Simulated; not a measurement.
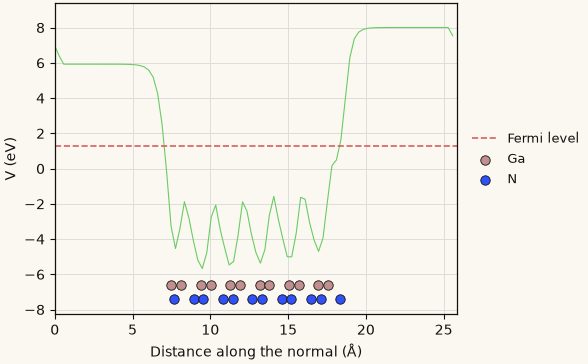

Plane-averaged electrostatic potential energy of an electron across the slab; circles at the bottom mark the heights of the atoms.

System: a (102) slab cut from GaN (P6_3mc), ended by N above and GaN below, 24 atoms in the cell.

```cif
data_structure
_symmetry_space_group_name_H-M 'P 1'
_symmetry_Int_Tables_number 1
_cell_length_a 3.1826
_cell_length_b 7.5680
_cell_length_c 25.8648
_cell_angle_alpha 90.000
_cell_angle_beta 90.000
_cell_angle_gamma 90.000
_cell_volume 622.98
loop_
_atom_site_label
_atom_site_type_symbol
_atom_site_fract_x
_atom_site_fract_y
_atom_site_fract_z
_atom_site_occupancy
Ga1 Ga 0.50000 0.08880 0.28997 1
N1 N 0.00000 0.23515 0.29629 1
Ga2 Ga 0.50000 0.67722 0.31431 1
N2 N 0.50000 0.91199 0.34496 1
Ga3 Ga 0.00000 0.35407 0.36298 1
N3 N 0.50000 0.50042 0.36930 1
Ga4 Ga 0.00000 0.94249 0.38732 1
N4 N 0.00000 0.17726 0.41798 1
Ga5 Ga 0.50000 0.61934 0.43600 1
N5 N 0.00000 0.76568 0.44232 1
Ga6 Ga 0.50000 0.20776 0.46033 1
N6 N 0.50000 0.44253 0.49099 1
Ga7 Ga 0.00000 0.88460 0.50901 1
N7 N 0.50000 0.03095 0.51533 1
Ga8 Ga 0.00000 0.47303 0.53335 1
N8 N 0.00000 0.70780 0.56400 1
Ga9 Ga 0.50000 0.14987 0.58202 1
N9 N 0.00000 0.29622 0.58834 1
Ga10 Ga 0.50000 0.73829 0.60636 1
N10 N 0.50000 0.97306 0.63702 1
Ga11 Ga 0.00000 0.41514 0.65504 1
N11 N 0.50000 0.56149 0.66136 1
Ga12 Ga 0.00000 0.00356 0.67937 1
N12 N 0.00000 0.23833 0.71003 1
```

Method: DFT PBEsol, scalar-relativistic, plane waves, PAW, no spin polarisation, 8×4×1 k mesh, 420 eV cutoff.

Question: What is the work function?

Answer: The work function is 6.74 eV at the right face and 4.66 eV at the left.

Question: How thick are slab and vacuum?

Answer: The outermost atoms are 10.9 Å apart, which leaves 15.0 Å of vacuum in a cell 25.9 Å high.

The atoms aren't at rest in this cell (largest force 3.2 eV/Å), so the relaxed material can differ.

Timing: the PBEsol single point behind this (24 atoms in its input) took 47 s of wall time on 2 threads of Intel Xeon 6975P-C (Granite Rapids), with a peak memory of 1.7 GiB. Launch command: `dft run input.yaml --threads 2 --pin off --max-ram 5120MiB --backend cpu --events-out ev --progress --plain --runs-dir out`. The host was shared, and the program was a development build.
